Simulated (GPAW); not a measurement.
# Angle-resolved view of bilayer T-TiS2, part 4 of 4

Aim: the bands that angle-resolved photoemission would see on bilayer T-TiS2, and the vacuum level.

GPAW 26.7.0; DFT, PBEsol, PAW datasets of GPAW, plane waves, scalar-relativistic.

So far. Step 2 (The crystal that the slab is cut from): The DOS rests on a finite mesh, so a small value at the Fermi level is uncertain. Step 4 (Layer-resolved bands, DOS and potential): The largest force component on a free atom is 0.018 eV/Å, so the atoms are at rest for these settings too.

### 5. Other settings: PW cutoff = 700

This step: DFT, PBEsol, PAW datasets of GPAW, plane waves, scalar-relativistic; changed: PW cutoff = 700 (GPAW 26.7.0).

Some settings are changed to see whether the read-outs move.

run.py reads:

```python
import json
import numpy as np
from ase import Atoms
from ase.parallel import paropen
from gpaw import GPAW, PW, FermiDirac, Mixer, MixerDif, setup_paths

setup_paths.insert(0, '.')
atoms = Atoms(['S', 'Ti', 'S', 'S', 'Ti', 'S'],
              cell=[[3.412, 0.0, 0.0], [-1.706, 2.954879, 0.0], [0.0, 0.0, 23.5425]],
              scaled_positions=[[0.333334, 0.666668, 0.680564], [-0.0, -0.0, 0.620872], [0.666666, 0.333332, 0.5613], [0.333334, 0.666668, 0.4387], [0.0, 0.0, 0.379128], [0.666666, 0.333332, 0.319436]],
              pbc=(True, True, True))
params = dict(mode=PW(700),
              xc='PBEsol',
              kpts={'size': (12, 12, 1), 'gamma': True},
              occupations=FermiDirac(0.02),
              nbands=-8,
              maxiter=200,
              txt='gs.txt',
              mixer=Mixer(0.05, 8, 80))
atoms.calc = calc = GPAW(**params)
atoms.get_potential_energy()
ef = calc.get_fermi_level()
nk, ns = len(calc.get_ibz_k_points()), calc.get_number_of_spins()
out = dict(free=atoms.get_potential_energy(force_consistent=True), ef=ef, nel=calc.get_number_of_electrons(), cell=atoms.cell[:], frac=atoms.get_scaled_positions(wrap=False),
           eig=[[calc.get_eigenvalues(k, s) for k in range(nk)] for s in range(ns)], forces=atoms.get_forces(apply_constraint=False))
out['v'] = calc.get_electrostatic_potential().mean(axis=(0, 1))
dos = calc.dos(shift_fermi_level=False)
e = ef + np.arange(-30, 12, 0.05)
out['e'], out['dos'] = e - ef, dos.raw_dos(e, width=0.12)
with paropen('out.json', 'w') as f:
    json.dump(out, f, default=lambda a: a.tolist())
```

The run is started by

```console
$ gpaw-setup -f PBEsol S > setup.log
$ gpaw-setup -f PBEsol Ti > setup.log
$ OMP_NUM_THREADS=1 mpirun -n 4 gpaw python run.py > run.log
```

Numbers of over 12 decimals in the logs are rounded to 6 here.

What it wrote:

```text
__  _  _
 | _ |_)|_||  |
 |__||  | ||/\| - 26.7.0

units:  Angstrom and eV
cores:  4
OpenMP: True

Versions:

Paths:

Git-hashes:

OMP_NUM_THREADS: 1

Environment variables:
  GPAW_CPUPY:          False
  GPAW_DEBUG:          False
  GPAW_MPI_BACKEND:    cgpaw
  GPAW_MPI_OPTIONS:    None
  GPAW_NO_C_EXTENSION: False
  GPAW_NO_GPU_MPI:     False
  GPAW_TRACE:          False
  GPAW_USE_GPUS:       False

Input parameters:
  mode=PW(ecut=700.0),
  kpts=MonkhorstPack(size=(12, 12, 1), gamma=True),
  maxiter=200,
  mixer=Pulay(name='pulay', nmaxold=8, beta=0.05, weight=80, sigma=0.015, g_ss=None),
  nbands=-8,
  occupations=Occupations(name='fermi-dirac', width=0.02, fixmagmom=False),
  xc=XC(name='PBEsol')

Diagonalizing LCAO Hamiltonian
Converting LCAO to pw mode

         S

       Ti
            S

         S

       Ti
            S

Atoms  # Å, Bohr magnetons
|   | symbol |        x |        y |         z |    initial magnetic moments |
|---|--------|----------|----------|-----------|-----------------------------|
| 0 |      S | 0.000000 | 1.969923 | 16.022178 | ( 0.0000,  0.0000,  0.0000) |
| 1 |     Ti | 0.000000 | 0.000000 | 14.616879 | ( 0.0000,  0.0000,  0.0000) |
| 2 |      S | 1.706000 | 0.984956 | 13.214405 | ( 0.0000,  0.0000,  0.0000) |
| 3 |      S | 0.000000 | 1.969923 | 10.328095 | ( 0.0000,  0.0000,  0.0000) |
| 4 |     Ti | 0.000000 | 0.000000 |  8.925621 | ( 0.0000,  0.0000,  0.0000) |
| 5 |      S | 1.706000 | 0.984956 |  7.520322 | ( 0.0000,  0.0000,  0.0000) |

Unit cell  # Å
| periodic |         x |        y |         z |   lengths |     angles |
|----------|-----------|----------|-----------|-----------|------------|
|      yes |  3.412000 | 0.000000 |  0.000000 |  3.412000 |  90.000000 |
|      yes | -1.706000 | 2.954879 |  0.000000 |  3.412000 |  90.000000 |
|      yes |  0.000000 | 0.000000 | 23.542500 | 23.542500 | 119.999997 |

Number of symmetries: 4
Symmetry operations  # r_c * U_cc + t_c -> r_c
|   | kind |            matrix            |
|---|------|------------------------------|
| 0 |  E   |  1, 0, 0,  0, 1, 0,  0, 0, 1 |
| 1 |  C2  |  1, 0, 0, -1,-1, 0,  0, 0,-1 |
| 2 |  σ   | -1, 0, 0,  1, 1, 0,  0, 0, 1 |
| 3 |  i   | -1, 0, 0,  0,-1, 0,  0, 0,-1 |

BZ-sampling:
  Number of BZ points: 144
  Number of IBZ points: 43

  Monkhorst-Pack size: [12, 12, 1]
  Monkhorst-Pack shift: [0.041667, 0.041667, 0.0]

K-points  # in reciprocal-cell coordinates
|     |                                coordinates |     weight |
|-----|--------------------------------------------|------------|
|   0 | ( -0.00000000,  -0.00000000,   0.00000000) | 0.00694444 |
|   1 | ( -0.00000000,   0.08333333,   0.00000000) | 0.01388889 |
|   2 | ( -0.00000000,   0.16666667,   0.00000000) | 0.01388889 |
|   3 | ( -0.00000000,   0.25000000,   0.00000000) | 0.01388889 |
|   4 | ( -0.00000000,   0.33333333,   0.00000000) | 0.01388889 |
|   5 | ( -0.00000000,   0.41666667,   0.00000000) | 0.01388889 |
|   6 | ( -0.00000000,   0.50000000,   0.00000000) | 0.00694444 |
|   7 | (  0.08333333,  -0.00000000,   0.00000000) | 0.02777778 |
|   8 | (  0.08333333,   0.08333333,   0.00000000) | 0.02777778 |
|   9 | (  0.08333333,   0.16666667,   0.00000000) | 0.02777778 |
| ... |                                            |            |
|  42 | (  0.50000000,   0.50000000,   0.00000000) | 0.01388889 |

Plane wave coefficients: 10091
Cutoff: 700.0 eV

Spin-components: 1 (collinear spins)
Bands:           32
Projectors:      32
Spin-degeneracy: 2
Datatype:        complex128

  Storage: CPU
  Wave functions: 222_163_456 bytes (55_540_864 per core)
  Projectors: 180_507_808 bytes (45_126_952 per core)

Parallelization:
  kpt:    4
  domain: 1
  band:   1

Density:
  Valence electrons: 48.0
  Components: 1
  Grid points: [ 21  21 144]
  Charge: 0.0  # |e|

Potential:
  Grid points: [ 21  21 144]

species:
  S:
    name:    Sulfur
    Z:       16.0
    valence: 6
    core:    10
    charge:  0.0  # [|e|]
    compensation charges:
      type: gauss
      rc: 0.24  # [Å]
      lmax: 2
    cutoffs:
      filter: 1.77  # [Å]
      core: 1.66  # [Å]
    projectors
    | kind |    occ | energy [eV] | rcut [Å] |
    |------|--------|-------------|----------|
    |   3s |  2.000 |     -17.192 |    0.974 |
    |   3p |  4.000 |      -6.978 |    0.979 |
    |    s |        |      10.020 |    0.974 |
    |    p |        |      20.234 |    0.979 |
    |    d |        |       0.000 |    0.900 |

    Using partial waves for S as LCAO basis

  Ti:
    name:    Titanium
    Z:       22.0
    valence: 12
    core:    10
    charge:  0.0  # [|e|]
    compensation charges:
      type: gauss
      rc: 0.38  # [Å]
      lmax: 2
    cutoffs:
      filter: 2.23  # [Å]
      core: 1.02  # [Å]
    projectors
    | kind |    occ | energy [eV] | rcut [Å] |
    |------|--------|-------------|----------|
    |   3s |  2.000 |     -62.441 |    1.270 |
    |   4s |  2.000 |      -4.477 |    1.270 |
    |   3p |  6.000 |     -38.776 |    1.058 |
    |   4p |  0.000 |      -1.449 |    1.058 |
    |   3d |  2.000 |      -4.275 |    1.058 |
    |    d |        |      22.937 |    1.058 |

    Using partial waves for Ti as LCAO basis

Reference energy: -89756.292615  # eV

eigensolver:
  PPCG
  Converge bands: occupied
  niter=2

density mixing:
  Pulay-Mixer
  Linear mixing parameters: 0.05
  Old densities: 8
  Fourier metric: weight=80, sigma=0.015

occupation numbers:
  Fermi-Dirac:
    width: 0.0200  # eV

poisson solver:
  ecut: 5600.0  # eV

xc functional:
  name: PBEsol with 2 nearest neighbor stencil

Initialization done in: 5.113 s

convergence criteria:
- Maximum [total energy] change in last 3 cyles: 0.0005 eV / valence electron
- Maximum integral of absolute [dens]ity change: 0.0001 electrons / valence electron
- Maximum integral of absolute [eigenst]ate change: 4e-08 eV^2 / valence electron
maximum number of iterations: 200

SCF iterations
|iter     |     time |      energy | eigst |  dens |
|---------|----------|-------------|-------|-------|
|iter:   1|       0s |  -41.399245 | +0.26 |       |
|iter:   2|       4s |  -40.943623 | -1.41 | -1.05 |
|iter:   3|       8s |  -40.047501 | -0.73 | -1.12 |
|iter:   4|      12s |  -40.016104 | -1.66 | -1.36 |
|iter:   5|      17s |  -39.836407 | -1.22 | -1.37 |
|iter:   6|      21s |  -39.870083 | -1.63 | -1.67 |
|iter:   7|      25s |  -39.828966 | -2.62 | -1.62 |
|iter:   8|      30s |  -39.816671 | -2.32 | -2.00 |
|iter:   9|      34s |  -39.816552c| -4.09 | -2.74 |
|iter:  10|      38s |  -39.816951c| -4.20 | -2.79 |
|iter:  11|      43s |  -39.816436c| -4.01 | -2.77 |
|iter:  12|      47s |  -39.816397c| -5.13 | -3.29 |
|iter:  13|      51s |  -39.816406c| -5.96 | -3.53 |
|iter:  14|      55s |  -39.816389c| -5.62 | -3.52 |
|iter:  15|      60s |  -39.816390c| -6.79 | -4.20c|
|iter:  16|      64s |  -39.816390c| -7.36 | -4.20c|
|iter:  17|      68s |  -39.816389c| -7.31 | -4.46c|
|iter:  18|      72s |  -39.816390c| -7.71c| -4.69c|

Converged in 18 steps
SCF loop duration: 76.716 s (4.262 s/step)
Energy contributions relative to reference atoms: (reference = -89756.292615)

Energy contributions:
  Kinetic:          35.393146
  Coulomb:         -41.385502
  Zero:              0.624147
  External:          0.000000
  Xc:              -34.447447
  Entropy:          -0.001466
  Spinorbit:         0.000000
  ----------------------------
  Free energy:     -39.817123
  Extrapolated:    -39.816390

dipole moment: (-10.944882, -18.957093, 0.000010)  # |e|*Ang

Fermi level: -0.209
Eigenvalues  # (at kpt = [-0.000, -0.000, 0.000])
| band index |      eig [eV] | occ [0-2] |
|------------|---------------|-----------|
|          0 |       -57.617 |     2.000 |
|        ... |               |           |
|         14 |        -3.057 |     2.000 |
|         15 |        -3.057 |     2.000 |
|         16 |        -3.036 |     2.000 |
|         17 |        -3.036 |     2.000 |
|         18 |        -2.077 |     2.000 |
|         19 |        -0.940 |     2.000 |
|         20 |        -0.256 |     1.827 |
|         21 |        -0.256 |     1.827 |
|         22 |        -0.174 |     0.297 |
|         23 |        -0.174 |     0.297 |
|         24 |         0.207 |     0.000 |
|         25 |         0.207 |     0.000 |
|         26 |         0.216 |     0.000 |
|         27 |         0.216 |     0.000 |
|         28 |         0.814 |     0.000 |
|         29 |         1.161 |     0.000 |
|        ... |               |           |
|         31 |         3.415 |     0.000 |

No gap
No difference between direct/indirect transitions

Forces  # eV/Ang
|       x |        y |        z |
|---------|----------|----------|
| 0.00000 | -0.00000 | -0.03335 |  # S    0
| 0.00000 | -0.00000 |  0.00963 |  # Ti   1
| 0.00000 |  0.00000 |  0.00633 |  # S    2
| 0.00000 | -0.00000 | -0.00633 |  # S    3
| 0.00000 |  0.00000 | -0.00963 |  # Ti   4
| 0.00000 |  0.00000 |  0.03335 |  # S    5

Force computation time: 0.464  # s
```

It took 84 s on 4 MPI ranks of Intel Xeon Platinum 8488C (Sapphire Rapids), shared host.

This step gave:

```
free energy               : -39.82 eV
Fermi energy              : -0.2088 eV
work function, upper face : 5.826 eV
work function, lower face : 5.826 eV
DOS at the Fermi level    : 0.918 states/eV/cell
```

The DOS has structure finer than the step of the table below, so its rows give means over 1 eV, whole bins alone (the curve runs from -14.9 to 2.45 eV). Peaks (eV: height): -11.9: 13.7, -4.0: 7.04, -2.8: 16.6, -1.4: 6.39, 0.7: 5.96, 1.6: 12.9.

The DOS by E, zero at the Fermi level; means over each step:

```
E (eV)  DOS (states/eV/cell)
   -14                 0.160
   -13                  1.60
   -12                  6.24
   -11                2.0e-4
   -10                     0
    -9                     0
    -8                     0
    -7                     0
    -6               0.00572
    -5                  2.50
    -4                  5.41
    -3                  7.60
    -2                  5.00
    -1                  3.21
     0                  1.71
     1                  5.50
```

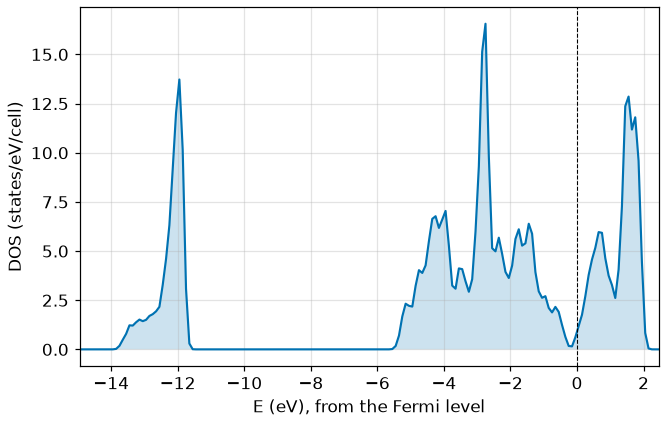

DOS, plotted against E.

The two runs compared:

```csv
quantity,this run,base run,difference
"work function, upper face (eV)",5.8256,5.8265,-9.0e-4
"work function, lower face (eV)",5.8256,5.8265,-9.0e-4
DOS at the Fermi level (states/eV/cell),0.918,0.915,0.00300
```

The work function move by 0.00 eV at most against the base run, so this change doesn't matter for them.

### 6. Outcome

| Item | Value |
| --- | --- |
| work function | 5.83 eV |

What this shows: The Fermi level of bilayer T-TiS2 lies 5.83 eV below the vacuum. The run has no spin polarisation and ends without a clear gap; magnetic or distorted states weren't searched for. The k-mesh is coarse for a metal, so the DOS at the Fermi level and fine peaks carry mesh artefacts. The in-plane lattice is the parent's, not this functional's own. Small or evenly spaced maxima in the DOS and spectra can be ripples of the k-mesh.

[Logs are printed without paths, hosts, clocks, repeated set-up lines and the standing remarks that a program may print on its own settings, such as how far it seeks lower states.]

[Hosts, paths, dates, database ids (printed as entryN), source tags and the programs' standing remarks are cut or masked in the printed files.]

[Maps of the electrostatic potential energy from the unnamed code leave out the sawtooth potential of an applied field or a dipole correction, so their vacuum need not be flat; work functions include it.]
